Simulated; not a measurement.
# K2Se: what the fields show

The calculation's input:

```
crystal:
  lattice:
    - [5.5106382111, 0.0, 0.0]
    - [-2.7553191055, 4.7723526819, 0.0]
    - [0.0, 0.0, 7.5233165992]
  atoms:
    - { symbol: K, position: [0.3333333333, 0.6666666667, 0.75] }
    - { symbol: K, position: [0.6666666667, 0.3333333333, 0.25] }
    - { symbol: K, position: [0.0, 0.0, 0.5] }
    - { symbol: K, position: [0.0, 0.0, 0.0] }
    - { symbol: Se, position: [0.3333333333, 0.6666666667, 0.25] }
    - { symbol: Se, position: [0.6666666667, 0.3333333333, 0.75] }
basis:
  ecutwfc: 420
kpoints:
  mp_grid: { grid: [6, 6, 4] }
  band_path:
    path:
      - [[0.0, 0.0, 0.0], [0.5, 0.0, 0.0], [0.33333333, 0.33333333, 0.0], [0.0, 0.0, 0.0], [0.0, 0.0, 0.5], [0.5, 0.0, 0.5], [0.33333333, 0.33333333, 0.5], [0.0, 0.0, 0.5]]
      - [[0.5, 0.0, 0.5], [0.5, 0.0, 0.0]]
      - [[0.33333333, 0.33333333, 0.5], [0.33333333, 0.33333333, 0.0]]
    npoints: 14
hamiltonian:
  xc: pbe
scf:
  occupations: { method: gaussian, width: 0.02 }
  n_extra_bands: 15
output:
  forces: true
  stress: true
  eigenvalues: true
  populations: true
  dos: { projected: true, de: 0.02, nscf_kmesh: { grid: [9, 9, 6] } }
  bader: true
  write_density: true
  write_potential: true
  elf: true
  volumetric_format: npy
```

Command:

```sh
dft run input.yaml --threads 1 --pin off --max-ram 2560MiB --backend cpu --events-out ev --progress --plain --runs-dir out
```

Below, planes, directions and counts refer to the conventional cell (a = 5.51 Å, b = 5.51 Å, c = 7.52 Å, α = 90.00°, β = 90.00°, γ = 120.00°).

Space group P6₃/mmc; a structure from a database of computed crystals, not necessarily the ambient phase; a generated structure, not necessarily the stable one.

Computed with DFT PBE, scalar-relativistic, plane waves, PAW.

In a PAW calculation such maps are meaningful between the atoms, not at the nuclei.

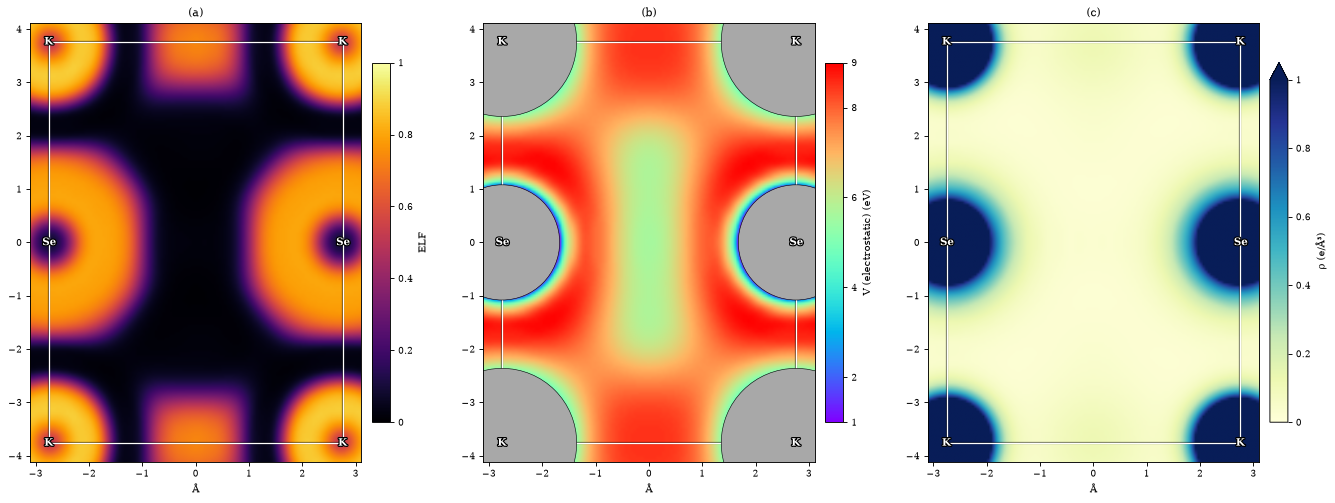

Figure 1. (a) ELF; (b) electrostatic potential energy of an electron; (c) valence electron density on the (100) plane of the conventional cell. Grey discs cover the atomic cores in the potential map.

What do the fields say about this system?

The plane passes through K and Se nuclei. Between the atoms the lowest density in this plane is 0.02 e/Å³. The features right at K lie inside the PAW spheres, where the map follows smoothed inner orbitals and isn't to be read closely. Outside the cores the potential energy rises away from the atoms and is highest about 1.7 Å from the nearest atoms; its zero is arbitrary.

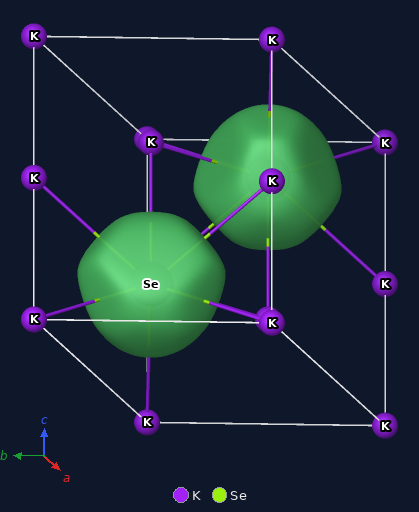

Figure 2. Isosurface of the ELF at 0.6 (green), seen at an oblique angle. Only the valence region is drawn (cores and ρ < 0.01 e/Å³ removed). Sticks mark near contacts.

Describe the localisation domains.

At this value the surface marks out two regions wrapped around Se (the valence shell of each), counted in one cell of 6 atoms. Any copies at cell faces, edges or corners count once. Profiles from the grid: K–Se (3.18 Å): the ELF is about 0.20 at the midpoint and 0.05 at its lowest between the atoms; a closed-shell, largely ionic contact.

Metal or insulator at this level of theory?

It is gapped, with a Kohn–Sham gap of 1.6 eV on the k-point mesh, an upper bound to the gap of this method.

Which way does charge flow, and how much by Bader's partition?

Electrons move from K towards Se. Bader charges: K +0.75 and Se −1.50 e.

The PBE single point behind this (6 atoms in its input) took 63 s of wall time on one thread of Arm Neoverse V2, with a peak memory of 0.83 GiB. The host was shared, and the program was a development build.
